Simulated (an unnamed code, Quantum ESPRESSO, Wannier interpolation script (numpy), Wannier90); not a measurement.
# Fe: anomalous Hall and Nernst conductivities from Wannier functions, part 2 of 2

How large a transverse current does the Berry curvature of Fe drive, and how does it follow the filling?

Quantum ESPRESSO and Wannier90; PBE, plane waves, spinors with spin–orbit coupling; Wannier interpolation.

So far. Step 10 (Sums over the zone): On the meshes from coarse to fine the spin Hall component z:xy at 300 K reads 118, 115 and 111 (hbar/e) S/cm. The last step changes it by about 4 %, in the same direction as the step before and not much less, so it is still drifting.

## Step 10: Sums over the zone (continued)

Touching points found near the Fermi energy:

```
     k1       k2       k3  lower band of the model  E - EF (eV)  Chern number (0: line or unresolved)
-0.4593   0.4593   0.2585                        7        0.162                                     0
 0.4593  -0.4593   0.2585                        7        0.162                                     0
-0.4724  -0.4724   0.4724                        6        0.077                                     1
 0.2562  -0.2562   0.4515                        7        0.139                                     0
-0.2562   0.2562   0.4515                        7        0.139                                     0
-0.3949   0.3949   0.2279                        7       -0.124                                     0
 0.3949  -0.3949   0.2279                        7       -0.124                                     0
  0.398   -0.398     0.23                        7       -0.106                                     0
 -0.398    0.398     0.23                        7       -0.106                                     0
-0.4395   0.4395   0.2519                        7        0.096                                     0
 0.4395  -0.4395   0.2519                        7        0.096                                     0
-0.2617   0.2617  -0.4738                        7        0.195                                     0
 0.2617  -0.2617  -0.4738                        7        0.195                                     0
 0.4664  -0.4664   0.2602                        7         0.18                                     0
 0.4294  -0.4294   0.2475                        7        0.054                                     0
-0.4294   0.4294   0.2475                        7        0.054                                     0
```

## Step 11: Spin Hall conductivity by postw90

postw90 gives one component by its own formula, as a check of size and sign.

w.win reads:

```
(the same file with)
berry = true
berry_task = shc
shc_method = qiao
berry_kmesh = 63 63 63
shc_alpha = 1
shc_beta = 2
shc_gamma = 3
kubo_adpt_smr = false
kubo_smr_fixed_en_width = 0.02
fermi_energy_min = 17.3379
fermi_energy_max = 19.3379
fermi_energy_step = 0.1
```

Run with:

```
$ OMP_NUM_THREADS=1 mpirun -n 16 postw90.x w > shc.out
```

T = 0 K, mesh [63, 63, 63]. The spin Hall conductivity, z:xy by shift of the Fermi energy, zero at the Fermi energy typed for the model:

```
shift of the Fermi energy (eV)  spin Hall conductivity, z:xy ((hbar/e) S/cm)
                        -1.000                                           517
                        -0.900                                           276
                        -0.800                                          -169
                        -0.700                                          18.1
                        -0.600                                          45.5
                        -0.500                                          42.1
                        -0.400                                          29.5
                        -0.300                                         -72.5
                        -0.200                                            50
                        -0.100                                          47.7
                         0.000                                           166
                         0.100                                          11.4
                         0.200                                           148
                         0.300                                           385
                         0.400                                         -44.2
                         0.500                                         -69.4
                         0.600                                         -81.2
                         0.700                                         -88.9
                         0.800                                         -73.8
                         0.900                                         -40.2
                         1.000                                         -41.1
```

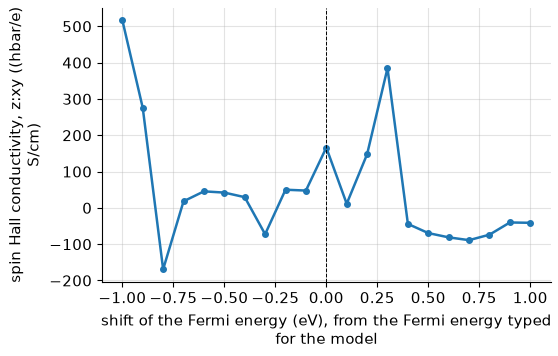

Spin Hall conductivity, z:xy, plotted against shift of the Fermi energy.

The scan is centred on the Fermi energy typed for the model. At zero temperature and on this coarse mesh it is a rough check: at zero shift it gives 166, and the dense sum at 300 K gave 111 for this component.

## Step 12: A check by hand

The volume an atom is 11.46 Å³, and its cube root, d = 2.25 Å, serves as a length scale. One conductance quantum over that length gives (e²/h)/d = 3.874×10⁻⁵ S / 2.25×10⁻⁸ cm = 1722 S/cm. The computed -715 S/cm is -0.42 of that. For a sample with a resistivity of 50 μΩ cm (σ = 2×10⁴ S/cm, a value assumed for the example) the Hall angle would be -715/20000 = -3.6 %.

## Step 13: Results

```
state                                                     : ferromagnetic
anomalous Hall conductivity at 300 K (yz, zx, xy)         : 0, 0, -715 S/cm
anomalous Nernst conductivity at 300 K                    : 0, 0, 0.2 A/(m K), in doubt
spin Hall conductivity z:xy (spin:current,field) at 300 K : 111 (hbar/e) S/cm
Wannier functions                                         : 18, miss along the path 7.1 meV r.m.s. near the Fermi energy
```

In words: At 300 K the intrinsic Hall conductivity along the spin axis is -715 S/cm. The spin Hall conductivity z:xy is 111 (hbar/e) S/cm (in doubt, see below). In doubt: the Nernst value (on a common mesh the model from a second program gives 0.0289 against 0.199 for one component) and the spin Hall value (on the coarsest mesh the averaging over the point group removed a part that isn't small against it). A shift of the Fermi energy by ±0.1 eV moves the largest component between -716 and -624 S/cm. The curvature on the map reaches about 14 Å². The search found 1 touching points with a Chern number within 0.2 eV of the Fermi energy; their charges sum to +1, so the list is not whole. In the results only the spin Hall component with the spin along the moments is given; where spin–orbit splittings are small, it also hangs on the damping of close pairs (0.02 eV here). Only the intrinsic part is computed; wherever there are carriers, scattering adds side-jump and skew parts of either sign. The typed magnetic state was kept.

Computed beside measured (counted along the magnetisation):

```
run  computed (S/cm)  measured  ratio
PBE              715      1032   0.69
```

How well it matches: The last run gives 0.69 of the measured value, the right size but not more. The cited paper computes 753 S/cm itself, close to the value here, so the miss is not peculiar to this run. The direction of the moments in the measurement isn't matched here. Measured values hold side-jump and skew-scattering parts, disorder and temperature, and differ between samples; the intrinsic part is sensitive to where the functional puts states near the Fermi energy.

[Logs and program files are shortened in this print: banners, set-up blocks, solver, clock and traceback lines can be left out without a mark of their own.]

[Logs are printed without paths, hosts, clocks, repeated set-up lines and the standing remarks that a program may print on its own settings, such as how far it seeks lower states.]

[Hosts, paths, dates, database ids (printed as entryN), source tags and the programs' standing remarks are cut or masked in the printed files.]

[Where a cell is said to come from a database of computed structures, the database is the Materials Project.]

[Lattice constants of own cells that a recipe calls measured were typed without a cited source.]

[This study's Quantum ESPRESSO runs used version 7.5.]
